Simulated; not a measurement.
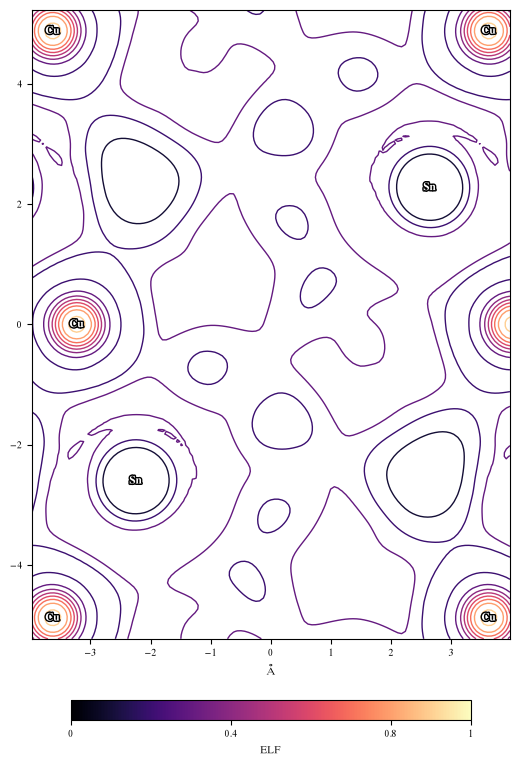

Cu₆Sn₅. ELF on the (100) plane of the conventional cell.

Space group C2/c; computed without spin polarisation.

These are results of DFT PBEsol, scalar-relativistic, plane waves, PAW, not measurements.

Read the bonding off the picture.

- The plane passes through Cu and Sn nuclei.
- Cu–Sn (2.66 Å): the ELF is about 0.35 at the midpoint.
- The features right at Cu lie inside the PAW spheres, where the map follows smoothed inner orbitals and isn't to be read closely.

Does the calculation give a band gap?

It is metallic or semimetallic at this level of theory: no gap opens.

Time and hardware: the PBEsol cell relaxation behind this took 7.9 min on 8 threads of Intel Xeon 6975P-C (Granite Rapids). Shared host; development build.
